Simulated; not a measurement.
# Magnetic order in a calculation of MnMoN₂

MnMoN₂ (space group P6₃/mmc, No. 194). Collinear spins, PBEsol. Red arrows stand for moments up, blue ones for moments down; the arrows' direction in space is only a way to draw them. Other atoms are drawn small. Thin lines mark a cell that repeats in the calculation.

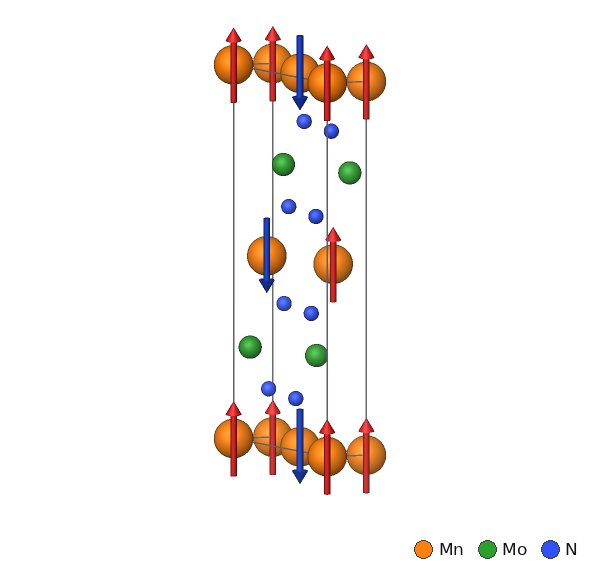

The Mn atoms carry 3.51 μB each, as the program attributes them to the atoms. Counted once each, as many moments point up as down, so the order is antiferromagnetic; the picture shows some atoms more than once. Seen from any one Mn atom, of the 6 Mn at 2.92 Å, 2 are parallel and 4 antiparallel; of the 6 Mn at 5.07 Å, 2 are parallel and 4 antiparallel; of the 2 Mn at 5.56 Å, 1 is parallel and 1 antiparallel. Whether this order is the lowest in energy takes runs of other orders to tell.

The run (SCF, PBEsol, spin-polarised, MnMoN2, 16 atoms, k-mesh 9×9×9, cutoff 420 eV) took 3.9 min on 4 threads of Arm Neoverse V1, shared host.
